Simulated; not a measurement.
# Magnetic order in a calculation of Ta₃FeS₆

Ta₃FeS₆, hexagonal, space group P6₃22 (No. 182). Collinear spins, PBEsol+U. Red arrows stand for moments up, blue ones for moments down; the arrows' direction in space is only a way to draw them. Other atoms are drawn small. Thin lines mark a cell that repeats in the calculation.

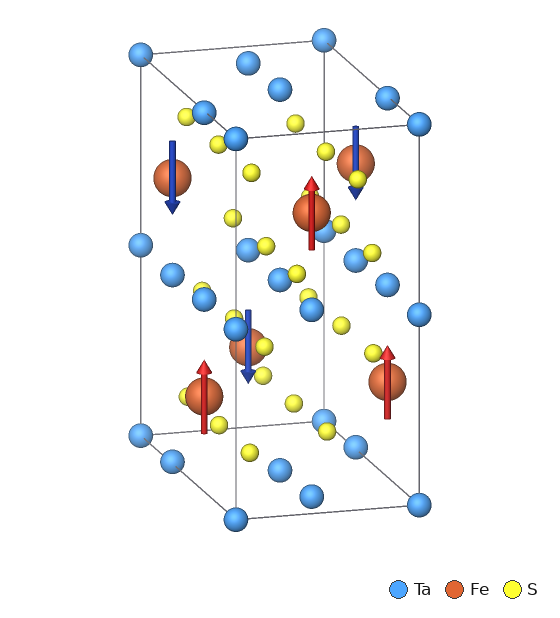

The Fe atoms carry 3.14 μB each, as the program attributes them to the atoms. Counted once each, as many moments point up as down, so the order is antiferromagnetic; the picture shows some atoms more than once. Seen from any one Fe atom, of the 6 Fe at 5.74 Å, 2 are parallel and 4 antiparallel; of the 6 Fe at 6.79 Å, 4 are parallel and 2 antiparallel. Whether this order is the lowest in energy takes runs of other orders to tell.

Run time: 7.2 s on 1 × NVIDIA GB200 (shared by up to 2 runs) with 32 threads of Arm Neoverse V2, shared host (SCF, PBEsol+U, spin-polarised, Ta3FeS6, 40 atoms, k-mesh 6×3×2, cutoff 420 eV).
